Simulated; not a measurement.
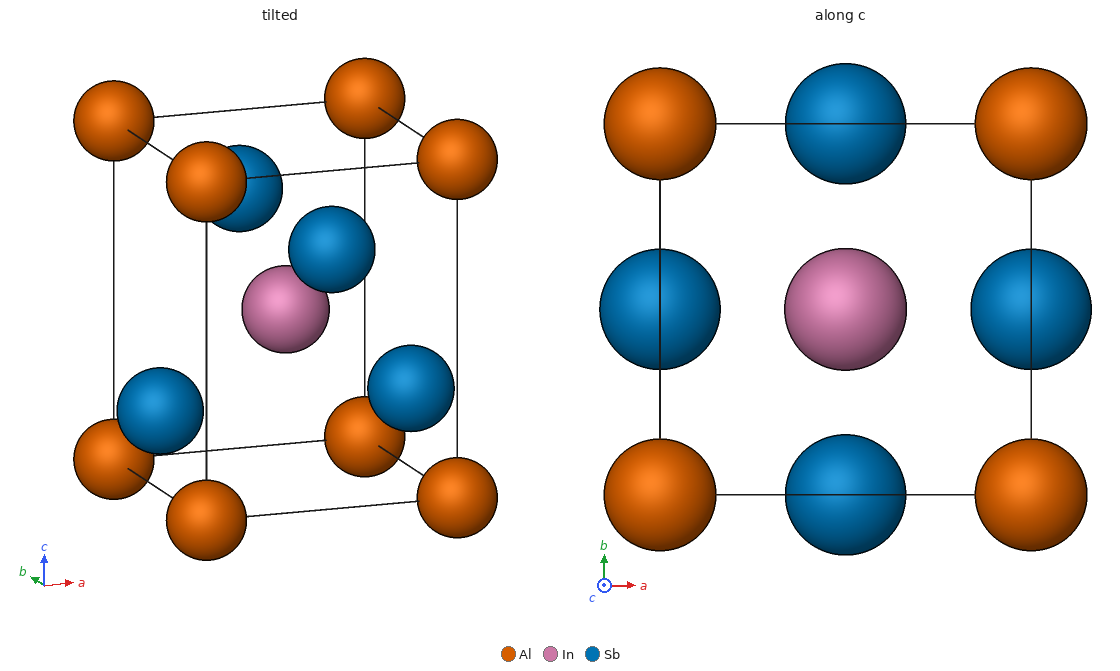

Crystal structure, spheres-only style, seen slightly off an axis and along the c axis. Lines trace the edges of the conventional unit cell.

AlInSb₂, space group P-4m2 (No. 115), a = 4.68 Å, b = 4.68 Å, c = 6.10 Å, α = 90.00°, β = 90.00°, γ = 90.00°.

Level of theory and settings: DFT r2SCAN, scalar-relativistic, plane waves, PAW, plane waves up to 500 eV, a 6×6×4 grid in reciprocal space, Gaussian smearing of 0.05 eV, no spin polarisation.

**Is the electronic structure metallic or gapped?**

A semiconductor at this level, with a gap of 0.61 eV on the k-mesh (the true edges may lie between mesh points, so the gap can be somewhat smaller).

**How far is the cell from zero pressure?**

The computed pressure is -1.8 GPa (stretched: it would shrink). The stress isn't hydrostatic: its largest component is 2.7 GPa.

The starting point was a structure listed in the Materials Project. The cell was then strained or its atoms displaced on purpose. A calculation with the program used it as input.

Time and hardware: the r2SCAN single point behind this (4 atoms in its input) took 13 s (wall time) on 2 threads of Arm Neoverse V1, with a peak memory of 0.61 GiB. The host was shared, and the program was a development build.
